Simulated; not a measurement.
# Neighbours in ScF₃, shell by shell

ScF₃ (space group Pm3̄m, No. 221); a = 4.020 Å. This is the relaxed structure, by PBEsol.

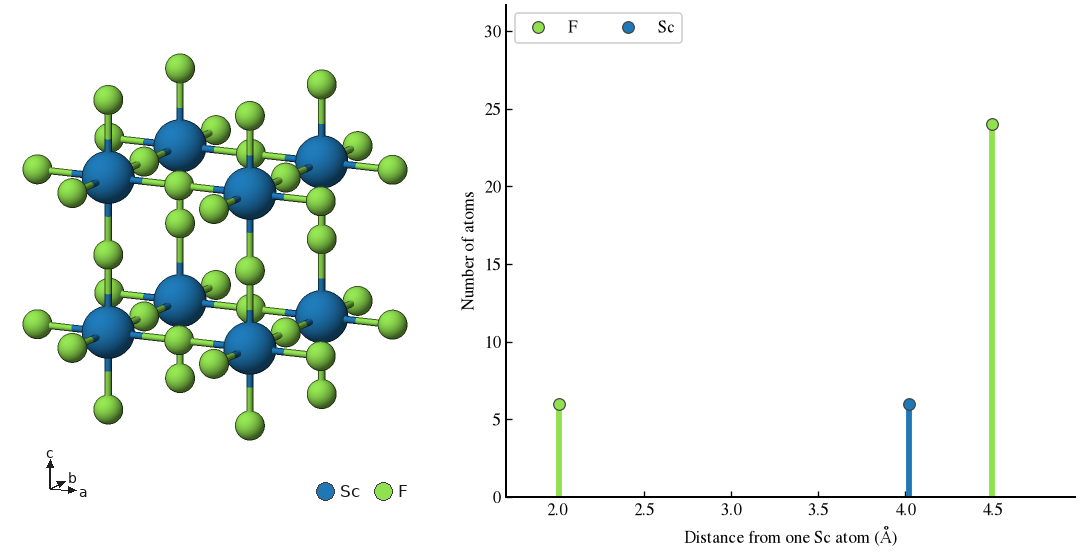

Counting outward from one Sc, the atoms come in shells: 6 F at 2.01 Å, 6 Sc at 4.02 Å and 24 F at 4.50 Å. A pair distribution function has its peaks at these distances, each broadened by the atoms' motion. The nearest other Sc atoms lie 4.02 Å away, 2.00 times as far as the first shell.

| distance (Å) | element | atoms |
| --- | --- | --- |
| 2.010 | F | 6 |
| 4.020 | Sc | 6 |
| 4.495 | F | 24 |

Run time: 7.6 s on 4 threads of Arm Neoverse V2, shared host (cell relaxation, PBEsol, ScF3, 4 atoms, k-mesh 7×7×7, cutoff 420 eV).
